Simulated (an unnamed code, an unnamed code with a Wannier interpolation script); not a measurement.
# G0W0 band structure of SnO2 (Pnnm)

G0W0 gives levels on a mesh alone; what do the bands of SnO2 (Pnnm) look like between the points?

Method: LDA, Wannier functions and G0W0, plane waves, PAW, in the unnamed code.

### 1. Set-up

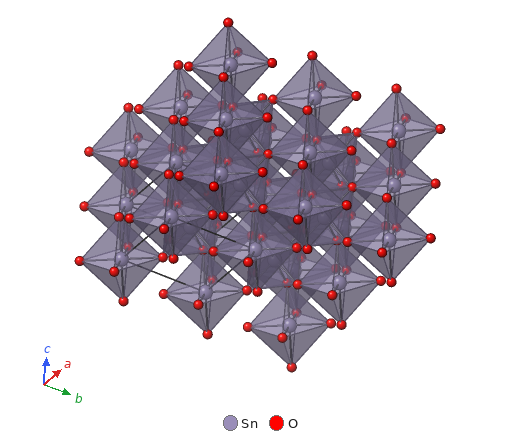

Start, viewed from a free direction; tin purple, oxygen red. 2×2×2 cells are drawn. Some periodic images of atoms are drawn too.

The cell and positions are those that the Materials Project relaxed with its own functionals (PBE, PBE+U or r2SCAN), kept fixed. This is not the form that SnO2 usually takes at ambient conditions. The default PAW set here is soft_2. Its files were made with PBE.

### 2. LDA bands

Levels along a band path, at the cheap level, show where the edges lie and whether the meshes to come will hold them.

This step: DFT, LDA, plane waves, PAW.

File input.yaml:

```yaml
crystal:
  lattice:
    - [4.788004, 0.0, 0.0]
    - [0.0, 4.866582, 0.0]
    - [0.0, 0.0, 3.240898]
  atoms:
    - { symbol: Sn, position: [0.5, 0.5, 0.5] }
    - { symbol: Sn, position: [0.0, 0.0, 0.0] }
    - { symbol: O, position: [0.291855, 0.321042, 0.0] }
    - { symbol: O, position: [0.791855, 0.178958, 0.5] }
    - { symbol: O, position: [0.208145, 0.821042, 0.5] }
    - { symbol: O, position: [0.708145, 0.678958, 0.0] }
kpoints:
  mp_grid: { grid: [4, 4, 6] }
  band_path:
    path:
      - [[0.0, 0.0, 0.0], [0.5, 0.0, 0.0], [0.5, 0.5, 0.0], [0.0, 0.5, 0.0], [0.0, 0.0, 0.0], [0.0, 0.0, 0.5], [0.5, 0.0, 0.5], [0.5, 0.5, 0.5], [0.0, 0.5, 0.5], [0.0, 0.0, 0.5]]
      - [[0.5, 0.0, 0.0], [0.5, 0.0, 0.5]]
      - [[0.0, 0.5, 0.0], [0.0, 0.5, 0.5]]
      - [[0.5, 0.5, 0.0], [0.5, 0.5, 0.5]]
    npoints: 10
hamiltonian:
  xc: lda
scf:
  occupations: { method: fermi_dirac, width: 0.02 }
  n_extra_bands: 40
output:
  eigenvalues: true
  fatbands: true
  write_density: true
  write_potential: true
  elf: true
  volumetric_format: npy
```

Started as:

```console
$ dft run input.yaml --threads 4 --pin off --max-ram 18432MiB --backend cpu --events-out ev --progress --plain --runs-dir out
```

Numbers of over 12 decimals in the logs are rounded to 6 here.

Log:

```text
scf.n_extra_bands = 40 over 26 filled bands (N_el = 52.0): the run solves 66 bands
Engine: dft, aarch64-unknown-linux-gnu
Pseudopotentials: kind: paw
Pseudopotential: Sn, paw, valence charge 14, recommended cutoff 420 eV (normal), Sn.paw
Pseudopotential: O, paw, valence charge 6, recommended cutoff 420 eV (normal), O.paw
Functional definition: SPW92
  exchange = slater_x
  correlation = pw_c
Crystal: 6 atoms, lattice volume = 75.517 Å³
Basis set: ecut = 420 eV, 1479 PW (Γ)
Bands: 66, of which v1, the nominal top of the filled ones, is band 26 counted from 1 (25 counted from 0)
Symmetry: 8 space group operations
Space group: Pnnm (ITA 58), of the structure as read, at distance tolerance 4.2e-5 Å
k-points: 36 of 96
Non-local potential: Sn, projectors of the file, l = 0: 2, l = 1: 2, l = 2: 2, l = 3: 2
Non-local potential: O, projectors of the file, l = 0: 2, l = 1: 2, l = 2: 1
PAW form: soft (Blöchl's): semilocal exchange-correlation on the pseudo side does not see the compensation charge
PAW frozen core: Sn, regenerated for the run's functional, and the local potential with it (the file was generated under x = pbe(κ = 0.804, μ = 0.219515), c = pbe(β = 0.066725))
PAW frozen core: O, regenerated for the run's functional, and the local potential with it (the file was generated under x = pbe(κ = 0.804, μ = 0.219515), c = pbe(β = 0.066725))
PAW one-centre angular grid: Sn, 590 points (default); XC on 64 Gauss nodes
PAW one-centre angular grid: O, 110 points (default); XC on 64 Gauss nodes
Initial density: superposition of atomic densities (neutral atoms: chi_scale 0, normalization atom), corrected by the library's trained network
Initial wavefunctions: pseudopotential atomic-orbital guess
Functional: x = slater, c = lda
SCF iter   1: F=—  HF=-13980.255824 eV  |F-HF|=—  |Δ(HF+E_count)|=         —  Δρ=1.93e-2  dr2=2.40e-1  ethr=1.77e-3  ⟨swp⟩=5.9  Hψ=11398  notcnv=0  defer=819
preconditioner: auto → Resta (q_TF=auto, 2.564 Å⁻¹)  ε∞=1.9  [insulator: Δε(μ)=0.560 eV  Ē_g=32.132 eV  σ=0.020 eV  W_gap=1.00  n_scr=18 (ndim 8)  ℏωp=30.8 eV  f_vac=0.031  D(μ)=0.00/eV (n_scr^D=0)  ε∞_Penn≈1.9]
SCF iter   2: F=—  HF=-13980.189883 eV  |F-HF|=—  |Δ(HF+E_count)|=   6.59e-2  Δρ=6.44e-3  dr2=1.32e-2  ethr=4.62e-4  ⟨swp⟩=2.7  Hψ=3332  notcnv=0  defer=1251
SCF iter   3: F=—  HF=-13980.185028 eV  |F-HF|=—  |Δ(HF+E_count)|=   4.86e-3  Δρ=2.06e-3  dr2=1.79e-3  ethr=2.55e-5  ⟨swp⟩=2.9  Hψ=2177  notcnv=0  defer=1251
SCF iter   4: F=—  HF=-13980.184396 eV  |F-HF|=—  |Δ(HF+E_count)|=   6.32e-4  Δρ=5.44e-4  dr2=1.23e-4  ethr=3.45e-6  ⟨swp⟩=1.9  Hψ=1783  notcnv=0  defer=1251
SCF iter   5: F=—  HF=-13980.184359 eV  |F-HF|=—  |Δ(HF+E_count)|=   3.73e-5  Δρ=4.91e-5  dr2=1.53e-6  ethr=2.36e-7  ⟨swp⟩=2.0  Hψ=2048  notcnv=0  defer=1251
SCF iter   6: F=—  HF=-13980.184359 eV  |F-HF|=—  |Δ(HF+E_count)|=   1.57e-8  Δρ=6.95e-6  dr2=2.96e-8  ethr=1.92e-10  ⟨swp⟩=13.2  Hψ=15682  notcnv=0
SCF iter   7: F=-13980.184359 eV  HF=-13980.184359 eV  |F-HF|=2.11e-10  |Δ(HF+E_count)|=   3.71e-9  Δρ=7.46e-7  dr2=2.32e-10  ethr=5.69e-11  ⟨swp⟩=1.0  Hψ=4383  notcnv=0
SCF 1 converged in 7 iterations: F = -13980.184359 eV  dr2 = 2.32e-10
[...]
NSCF: frozen V_eff on 124 k-points
SCF converged after 7 iterations
Free energy (F): -13980.184359 eV
Harris-Foulkes:  -13980.184359 eV  (|F-HF|=2.11e-10)
Internal energy: -13980.184359 eV  (E = F + TS)
E sigma→0 (E₀):  -13980.184359 eV
Fermi energy:    8.592113 eV
--- Per-component energies (eV) ---
  E_band       = -171.693457
  E_kinetic    = 1073.298171
  E_local      = -2962.185833  (includes V_loc(G=0)·N_el)
  E_nonlocal   = 149.795397
  E_hartree    = 1510.314678
  E_xc         = -1039.926377
  E_vxc        = -561.717403  (∫ρ·V_xc dr)
  E_paw        = -8600.264880  (= ΣΔE_a)
  E_vpaw       = -891.523345  (= ΣTr[D̂ρ^β])
  E_aug_tail   = 0.010079  (compensation charges beyond the density's cutoff)
  E_ewald      = -4112.463075
  E_core_change = 1.237482  (= ΣΔE_core)
  E_smearing   = -0.000000  (= −TS)
  E_closure    = 0.000000  (closes the sum)
  Σ components = -13980.184359   (vs F -13980.184359, Δ=0.00e0)
--- Band table (eV; the first three rows and the last of 36) ---
  k-point 0: bands = [... 22 lower, 7.1026, 7.6263, 7.6328, 8.2510, 8.9330, 13.7703, 14.1157, 14.2681, ... 36 higher]
  k-point 1: bands = [... 22 lower, 6.2576, 7.6186, 7.6562, 8.1108, 10.4262, 14.2137, 15.1576, 15.2994, ... 36 higher]
  k-point 2: bands = [... 22 lower, 6.0719, 7.3761, 7.4756, 7.5508, 12.3743, 14.4304, 16.5791, 17.1015, ... 36 higher]
  k-point 35: bands = [... 22 lower, 7.4121, 7.4121, 7.5970, 7.5970, 12.4865, 12.4865, 16.6857, 16.6857, ... 36 higher]
```

Wall time 12 s (4 threads of Arm Neoverse V1, shared host); peak memory 0.59 GiB.

Numbers from this step:

| Property | Result |
| --- | --- |
| filled bands | 26 |
| gap | 0.6708 eV |
| valence top at | k = (0.100, 0.000, 0.000) |
| conduction bottom at | Γ |
| least direct gap | 0.6819 eV |

The gap is indirect, with the least direct gap 0.011 eV higher.

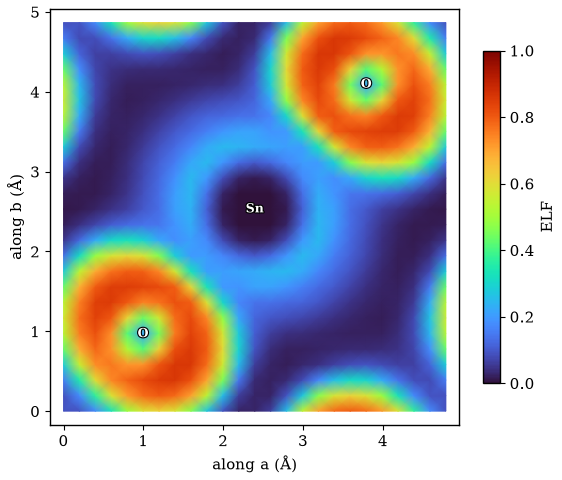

ELF in the ab plane at fractional z = 0.000, with atoms of Sn and O within 0.2 Å of it. It is the smooth field of the valence electrons, not physical close to the nuclei. The map starts off the cell's origin, so that atoms lie inside it.

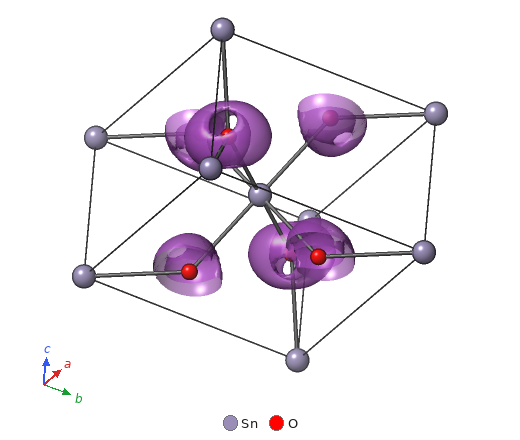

Surface of ELF = 0.79.

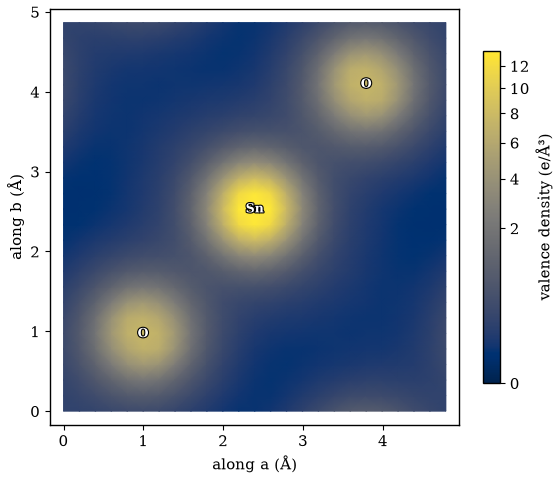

Valence density in the ab plane at fractional z = 0.000, with atoms of Sn and O within 0.2 Å of it. It is the smooth field of the valence electrons, not physical close to the nuclei. The map starts off the cell's origin, so that atoms lie inside it. The colour scale is stretched toward low values.

### 3. Wannier functions (O:2p Sn:5s Sn:5p) on 8×8×12

Localised functions give a small Hamiltonian that interpolates between mesh points at no cost.

This step: maximally localised Wannier functions, LDA, plane waves, PAW.

input.yaml, the sections that differ from step 2:

```yaml
kpoints:
  mp_grid: { grid: [4, 4, 6] }
scf:
  occupations: { method: fixed }
  n_extra_bands: 40
output:
  wannier:
    kmesh: [8, 8, 12]
    projections:
      - { species: O, l: p, shell: 2 }
      - { species: Sn, l: s, shell: 5 }
      - { species: Sn, l: p, shell: 5 }
    minimise: true
    write_hr: true
    seedname: w
    conv_tol: 1.0e-07
    max_iter: 4000
    disentanglement:
      window: [0.13, 22.9]
      frozen_window: [0.13, 12.93]
      conv_tol: 1.0e-08
# crystal, hamiltonian: as in step 2
```

Log:

```text
[...]
Crystal: 6 atoms, lattice volume = 75.517 Å³
Basis set: ecut = 420 eV, 1479 PW (Γ)
Bands: 66, of which v1, the nominal top of the filled ones, is band 26 counted from 1 (25 counted from 0)
Symmetry: 8 space group operations
[...]
k-points: 36 of 96
[...]
SCF iter   1: F=—  HF=-13980.255811 eV  |F-HF|=—  |Δ(HF+E_count)|=         —  Δρ=1.93e-2  dr2=2.40e-1  ethr=1.77e-3  ⟨swp⟩=5.0  Hψ=8191  notcnv=0  defer=1361
[...]
SCF iter   7: F=-13980.184359 eV  HF=-13980.184359 eV  |F-HF|=1.47e-10  |Δ(HF+E_count)|=   2.81e-9  Δρ=6.87e-7  dr2=2.05e-10  ethr=4.81e-11  ⟨swp⟩=1.0  Hψ=4701  notcnv=0
SCF 1 converged in 7 iterations: F = -13980.184359 eV  dr2 = 2.05e-10
[...]
NSCF: frozen V_eff on 179 k-points
the Wannier pass solved 179 of the 768 points of its mesh, and has the states at the others by symmetry: states obtained by the crystal's operations at points that were solved too leave a residual of 4.52e-13 eV (read by the count's bands and the next), within 1.11e-5 eV
SCF converged after 7 iterations
Free energy (F): -13980.184359 eV
[...]
Internal energy: -13980.184359 eV  (E = F + TS)
E sigma→0 (E₀):  -13980.184359 eV
Fermi energy:    8.251027 eV
[...]
--- Band table (eV; the first three rows and the last of 36) ---
  k-point 0: bands = [... 22 lower, 7.1026, 7.6263, 7.6328, 8.2510, 8.9330, 13.7703, 14.1157, 14.2681, ... 36 higher]
  k-point 1: bands = [... 22 lower, 6.2576, 7.6186, 7.6562, 8.1108, 10.4262, 14.2137, 15.1576, 15.2994, ... 36 higher]
  k-point 2: bands = [... 22 lower, 6.0719, 7.3761, 7.4756, 7.5508, 12.3743, 14.4304, 16.5791, 17.1015, ... 36 higher]
  k-point 35: bands = [... 22 lower, 7.4121, 7.4121, 7.5970, 7.5970, 12.4865, 12.4865, 16.6857, 16.6857, ... 36 higher]
Wannier search: line search 1 of at most 4000: gauge-dependent spread (as the search counts it) 5.7578866 Å², largest recent change 6.9e-1 Å² and fall left 7.5e-4 Å² against conv_tol 1.0e-7 Å², 0 stops escaped
```

Wall time 49 s (4 threads); peak memory 1.7 GiB.

This step gave:

```yaml
gauge_invariant_spread: 22.29 Å²
diagonal_spread: 0.007057 Å²
off_diagonal_spread: 3.205 Å²
total_spread: 25.50 Å²
least_projectability: 0.3368
localisation_steps: 58
disentanglement_steps: 250
r_m_s_interpolation_error: 1.67e-4 eV
r_m_s_error_near_the_gap: 2.18e-4 eV
```

Near the gap the model misses directly solved bands by 0.2 meV r.m.s. and by 2 meV at most in the window tested. This tests the starting bands, not the corrections carried with them.

Wannier functions, by row:

| function | x (Å) | y (Å) | z (Å) | spread (Å²) | nearest atom | distance (Å) |
| --- | --- | --- | --- | --- | --- | --- |
| 1 | 1.402 | 1.563 | 0 | 0.693 | O3 | 0.005 |
| 2 | 1.384 | 1.571 | 0 | 0.753 | O3 | 0.016 |
| 3 | 1.407 | 1.556 | -0.001 | 0.748 | O3 | 0.011 |
| 4 | 3.796 | 0.87 | 1.621 | 0.693 | O4 | 0.005 |
| 5 | 3.778 | 0.863 | 1.62 | 0.753 | O4 | 0.016 |
| 6 | 3.801 | 0.877 | 1.62 | 0.749 | O4 | 0.011 |
| 7 | 0.992 | 3.997 | 1.621 | 0.694 | O5 | 0.005 |
| 8 | 1.01 | 4.004 | 1.62 | 0.754 | O5 | 0.016 |
| 9 | 0.988 | 3.99 | 1.62 | 0.747 | O5 | 0.01 |
| 10 | 3.386 | 3.303 | 0 | 0.694 | O6 | 0.005 |
| 11 | 3.404 | 3.296 | 0 | 0.754 | O6 | 0.016 |
| 12 | 3.382 | 3.31 | -0.001 | 0.747 | O6 | 0.01 |
| 13 | 2.043 | 2.763 | 1.374 | 2.101 | Sn1 | 0.541 |
| 14 | -0.355 | -0.327 | -0.246 | 2.1 | Sn2 | 0.542 |
| 15 | 2.303 | 2.511 | 2.075 | 2.363 | Sn1 | 0.47 |
| 16 | 2.995 | 2.623 | 1.522 | 1.941 | Sn1 | 0.638 |
| 17 | 2.237 | 1.835 | 1.516 | 1.955 | Sn1 | 0.628 |
| 18 | -0.091 | -0.077 | 0.454 | 2.363 | Sn2 | 0.47 |
| 19 | 0.6 | -0.194 | -0.098 | 1.94 | Sn2 | 0.638 |
| 20 | -0.153 | 0.599 | -0.105 | 1.956 | Sn2 | 0.627 |

Frozen up to 4.67 eV; above it the model need not follow the bands. The electronic bands at the labelled points (eV, zero at the valence-band top):

| point | band 23 | band 24 | band 25 | band 26 | band 27 | band 28 | band 29 | band 30 |
| --- | --- | --- | --- | --- | --- | --- | --- | --- |
| Γ | -1.16 | -0.64 | -0.63 | -0.01 | 0.67 | 5.80 | 5.85 | 6.01 |
| X | -1.14 | -1.14 | -0.44 | -0.44 | 3.71 | 3.71 | 6.53 | 6.53 |
| S | -1.26 | -1.26 | -0.73 | -0.73 | 4.17 | 4.17 | 7.04 | 7.04 |
| Y | -1.12 | -1.12 | -0.57 | -0.57 | 3.87 | 3.87 | 6.92 | 6.92 |
| Γ | -1.16 | -0.64 | -0.63 | -0.01 | 0.67 | 5.80 | 5.85 | 6.01 |
| Z | -1.47 | -1.47 | -1.05 | -1.05 | 5.52 | 5.52 | 9.67 | 9.67 |
| U | -0.83 | -0.83 | -0.73 | -0.73 | 5.85 | 5.85 | 7.57 | 7.57 |
| R | -0.85 | -0.85 | -0.67 | -0.67 | 4.22 | 4.22 | 8.46 | 8.46 |
| T | -1.04 | -1.04 | -0.63 | -0.63 | 5.80 | 5.80 | 7.35 | 7.35 |
| Z | -1.47 | -1.47 | -1.05 | -1.05 | 5.52 | 5.52 | 9.67 | 9.67 |
| jump to X | -1.14 | -1.14 | -0.44 | -0.44 | 3.71 | 3.71 | 6.53 | 6.53 |
| U | -0.83 | -0.83 | -0.73 | -0.73 | 5.85 | 5.85 | 7.57 | 7.57 |
| jump to Y | -1.12 | -1.12 | -0.57 | -0.57 | 3.87 | 3.87 | 6.92 | 6.92 |
| T | -1.04 | -1.04 | -0.63 | -0.63 | 5.80 | 5.80 | 7.35 | 7.35 |
| jump to S | -1.26 | -1.26 | -0.73 | -0.73 | 4.17 | 4.17 | 7.04 | 7.04 |
| R | -0.85 | -0.85 | -0.67 | -0.67 | 4.22 | 4.22 | 8.46 | 8.46 |

The same for Kohn-Sham, solved directly:

| point | band 23 | band 24 | band 25 | band 26 | band 27 | band 28 | band 29 | band 30 |
| --- | --- | --- | --- | --- | --- | --- | --- | --- |
| Γ | -1.16 | -0.64 | -0.63 | -0.01 | 0.67 | 5.51 | 5.85 | 6.01 |
| X | -1.14 | -1.14 | -0.44 | -0.44 | 3.71 | 3.71 | 6.42 | 6.42 |
| S | -1.26 | -1.26 | -0.73 | -0.73 | 4.17 | 4.17 | 6.99 | 6.99 |
| Y | -1.12 | -1.12 | -0.57 | -0.57 | 3.87 | 3.87 | 6.87 | 6.87 |
| Γ | -1.16 | -0.64 | -0.63 | -0.01 | 0.67 | 5.51 | 5.85 | 6.01 |
| Z | -1.47 | -1.47 | -1.05 | -1.05 | 5.44 | 5.44 | 9.18 | 9.18 |
| U | -0.83 | -0.83 | -0.73 | -0.73 | 5.74 | 5.74 | 7.57 | 7.57 |
| R | -0.85 | -0.85 | -0.67 | -0.67 | 4.22 | 4.22 | 8.42 | 8.42 |
| T | -1.04 | -1.04 | -0.63 | -0.63 | 5.64 | 5.64 | 7.35 | 7.35 |
| Z | -1.47 | -1.47 | -1.05 | -1.05 | 5.44 | 5.44 | 9.18 | 9.18 |
| X | -1.14 | -1.14 | -0.44 | -0.44 | 3.71 | 3.71 | 6.42 | 6.42 |
| U | -0.83 | -0.83 | -0.73 | -0.73 | 5.74 | 5.74 | 7.57 | 7.57 |
| Y | -1.12 | -1.12 | -0.57 | -0.57 | 3.87 | 3.87 | 6.87 | 6.87 |
| T | -1.04 | -1.04 | -0.63 | -0.63 | 5.64 | 5.64 | 7.35 | 7.35 |

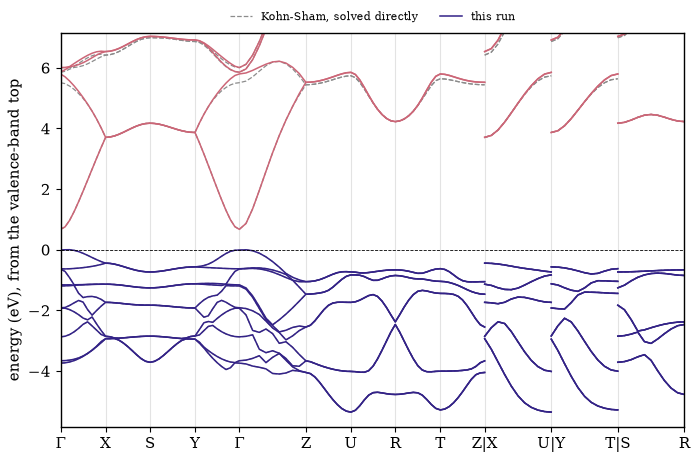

Electronic bands along the path; lines of filled and empty bands in two colours; dashed: Kohn-Sham, solved directly.

(Continued in part 2 of 2.)

[Paths, hosts, dates, memory and timing lines, banners, echoed tables and standing remarks are left out of the program output.]

[Logs are printed without paths, hosts, clocks, repeated set-up lines and the standing remarks that a program may print on its own settings, such as how far it seeks lower states.]

[Runs of the session that timed out or met a known fault of the program may be left out.]

[Hosts, paths, dates, database ids (printed as entryN), source tags and the programs' standing remarks are cut or masked in the printed files.]
